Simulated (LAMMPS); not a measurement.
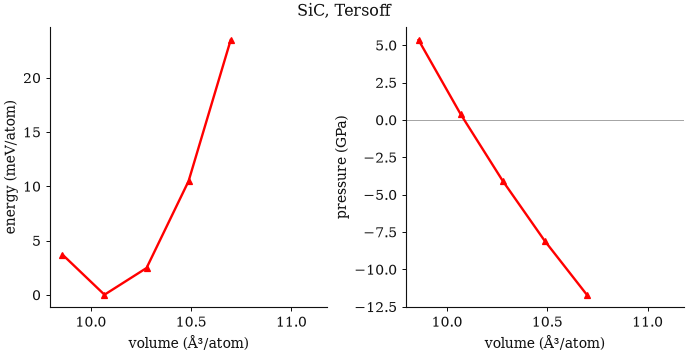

The figure shows the energy and pressure against volume for SiC, space group P6_3mc (No. 186).

Cell as given: a = 3.095 Å, b = 3.095 Å, c = 15.170 Å, α = 90.00°, β = 90.00°, γ = 120.00°; 12 atoms.

Calculation (LAMMPS 22 Jul 2025 update 4): interatomic potential or force field; energies at scaled volumes of the given cell, shape and fractions fixed unless a setting frees them, counted from the fit's minimum, third-order Birch-Murnaghan fit.

```csv
setting,value
method,Tersoff
potentials,SiCGe.tersoff
```

The points at volume 10.91 Å³/atom and 11.12 Å³/atom are left out of the plot. What values does the calculation give there?

```tsv
volume (Å³/atom)	energy (meV/atom)	pressure (GPa)
10.91	40.95	-14.93
11.12	62.44	-17.84
```

Keep in mind: shape and atomic fractions are frozen while scaling, which makes layered, chain and framework solids too stiff.

The LAMMPS run behind this needed 0.09 s of wall time on one thread of Arm Neoverse V1. Command: `lmp -in in.lammps -log none -nocite`. The host was shared with other jobs, which can slow a run.
